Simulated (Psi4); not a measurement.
# TPSSh/aug-cc-pVTZ run of H2S (SMILES S)

Aim: the energy change on altering one bond length of H2S at TPSSh/aug-cc-pVTZ, from 2 runs. 

The results are computed with Psi4 1.11.

**Measured values to compare with.**

NIST CCCBDB quotes, for the gas: dipole moment 0.97 D.

The runs below are set against these values where they give the same quantity.

### Step 1. The system as given

H2S: 3 atoms, total charge 0, spin state singlet. As SMILES, `S`. Geometry: relaxed at PBE0-D4/def2-TZVP.

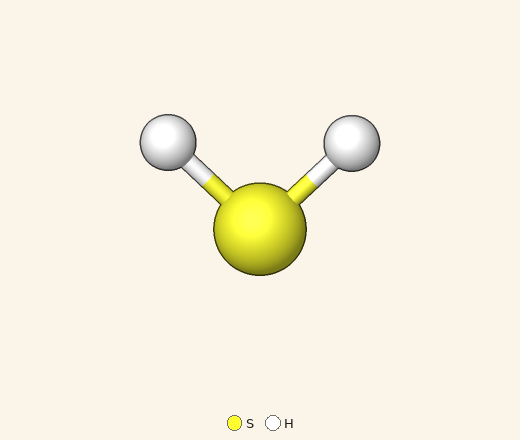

Viewed from a chosen angle; sulfur yellow, hydrogen white.

### Step 2. The energy at TPSSh/aug-cc-pVTZ

The input, h2s.xyz:

```xyz
3
H2S
S      0.495500    -0.280600     0.243900
H      0.097900     0.997700     0.162400
H     -0.593400    -0.717100    -0.406300
```

The input, h2s_ase.py:

```python
import numpy as np
from ase.calculators.psi4 import Psi4
from ase.io import read

a = read('h2s.xyz')
calc = Psi4(atoms=a, method='tpssh', basis='aug-cc-pVTZ', memory='1600MB', num_threads=1, charge=0, multiplicity=1, label='calc')
calc.psi4.set_options({'puream': True, 'e_convergence': 1e-09, 'd_convergence': 1e-08, 'scf_type': 'pk', 'dft_radial_points': 99, 'dft_spherical_points': 590})
a.calc = calc

print(f'energy: {a.get_potential_energy():.6f} eV')
```

Command:

```bash
$ python h2s_ase.py
```

calc.dat:

```text
[...]
  Running in c1 symmetry.
[...]
  Nuclear repulsion =   12.899079478906824
[...]
  Multiplicity = 1
[...]
  Nalpha       = 9
  Nbeta        = 9
[...]
    Number of basis functions: 96
[...]
   @RKS iter   1:  -399.37502803524734   -1.43420e-01   3.64160e-03 DIIS/ADIIS
[...]
   @RKS iter   8:  -399.42979360844987   -3.41061e-12   6.03404e-09 DIIS
[...]
    Orbital Energies [Eh]
    ---------------------
    Doubly Occupied:
       1A    -88.752029     2A     -7.878540     3A     -5.829963
       4A     -5.826620     5A     -5.819999     6A     -0.725550
       7A     -0.434091     8A     -0.357952     9A     -0.253366
[...]
  @RKS Final Energy:  -399.42979360844987
   => Energetics <=
    Nuclear Repulsion Energy =             12.8990794789068239
    One-Electron Energy =                -576.6697312748060540
    Two-Electron Energy =                 188.1833248935861604
    DFT Exchange-Correlation Energy =     -23.8424667061368538
    Empirical Dispersion Energy =           0.0000000000000000
    VV10 Nonlocal Energy =                  0.0000000000000000
    Total Energy =                       -399.4297936084499270
[...]
 Multipole Moments:
 ------------------------------------------------------------------------------------
     Multipole            Electronic (a.u.)      Nuclear  (a.u.)        Total (a.u.)
 ------------------------------------------------------------------------------------
 L = 1.  Multiply by 2.5417464519 to convert [e a0] to [Debye]
 Dipole X            :          0.9898128           -1.3097405           -0.3199277
 Dipole Y            :         -0.5605146            0.7417017            0.1811870
 Dipole Z            :          0.4872170           -0.6446936           -0.1574766
 Magnitude           :                                                    0.3999767
[...]
```

The script printed:

```text
energy: -10869.038304 eV
```

It took 23 s on 1 thread of AMD EPYC 7R43 (Zen 3), shared host; peak memory 0.98 GiB.

### Step 3. The distorted shape: energy and gradient at TPSSh/aug-cc-pVTZ

The input, calc.dat:

```
memory 1.6 GB

molecule molecule1 {
  S      1.55360432    -0.28282586     0.82947261
  H      0.80224921     2.13281104     0.67545993
  H     -1.12136348    -1.35512260    -0.76779572
  units au
  symmetry c1
  no_reorient
  no_com
}

set reference rks
set puream true
set e_convergence 1e-09
set d_convergence 1e-08
set scf_type pk
set dft_radial_points 99
set dft_spherical_points 590

gradient('tpssh/aug-cc-pVTZ')
print_variables()
```

Command:

```bash
$ psi4 -i calc.dat -o calc.out -n 1
```

calc.out:

```text
[...]
  Running in c1 symmetry.
[...]
  Nuclear repulsion =   11.404936199742313
[...]
  Multiplicity = 1
[...]
  Nalpha       = 9
  Nbeta        = 9
[...]
    Number of basis functions: 96
[...]
   @RKS iter   1:  -399.32204514840799   -2.12933e-01   3.73422e-03 DIIS/ADIIS
[...]
   @RKS iter  10:  -399.38831331944215   -3.35376e-12   1.55993e-09 DIIS
[...]
    Orbital Energies [Eh]
    ---------------------
    Doubly Occupied:
       1A    -88.771171     2A     -7.892288     3A     -5.844613
       4A     -5.841073     5A     -5.833228     6A     -0.701756
       7A     -0.402846     8A     -0.345548     9A     -0.252071
[...]
  @RKS Final Energy:  -399.38831331944215
   => Energetics <=
    Nuclear Repulsion Energy =             11.4049361997423127
    One-Electron Energy =                -573.6447979392343086
    Two-Electron Energy =                 186.6070155698473627
    DFT Exchange-Correlation Energy =     -23.7554671497975036
    Empirical Dispersion Energy =           0.0000000000000000
    VV10 Nonlocal Energy =                  0.0000000000000000
    Total Energy =                       -399.3883133194420907
[...]
 Multipole Moments:
 ------------------------------------------------------------------------------------
     Multipole            Electronic (a.u.)      Nuclear  (a.u.)        Total (a.u.)
 ------------------------------------------------------------------------------------
 L = 1.  Multiply by 2.5417464519 to convert [e a0] to [Debye]
 Dipole X            :        -24.8409961           24.5385549           -0.3024413
 Dipole Y            :          3.9360814           -3.7475253            0.1885561
 Dipole Z            :        -13.3262223           13.1792260           -0.1469963
 Magnitude           :                                                    0.3855283
[...]
  -Total Gradient:
     Atom            X                  Y                   Z
    ------   -----------------  -----------------  -----------------
       1        0.061405562657     0.028801281685     0.037120262560
       2        0.002333924193    -0.001589124734     0.001119826132
       3       -0.063739100147    -0.027211928404    -0.038239849807
[...]
```

It took 37 s on 1 thread of AMD EPYC 7R43 (Zen 3), shared host; peak memory 0.94 GiB.

### Step 4. Outcome

Level: TPSSh/aug-cc-pVTZ.

| quantity | value |
| --- | --- |
| first shape: total energy | -399.42979 Eh |
| first shape: dipole moment | 1.02 D |
| first shape: HOMO energy | -6.89 eV |
| first shape: LUMO energy | -0.49 eV |
| first shape: HOMO–LUMO gap | 6.40 eV |
| distorted shape: total energy | -399.38831 Eh |
| distorted shape: dipole moment | 0.98 D |
| distorted shape: HOMO energy | -6.86 eV |
| distorted shape: LUMO energy | -2.28 eV |
| distorted shape: HOMO–LUMO gap | 4.58 eV |
| distorted shape: largest force on an atom | 4.070 eV/Å |
| energy change with the S1–H3 bond stretched from 1.341 to 1.744 Å | 1.129 eV |

With the S1–H3 bond stretched from 1.341 to 1.744 Å the energy rises by 1.13 eV (26 kcal/mol). The first shape isn't relaxed at this level, so the change isn't measured from a minimum. The measured dipole moment is 0.97 D (NIST CCCBDB); the computed value is 0.05 D (5 %) too high.
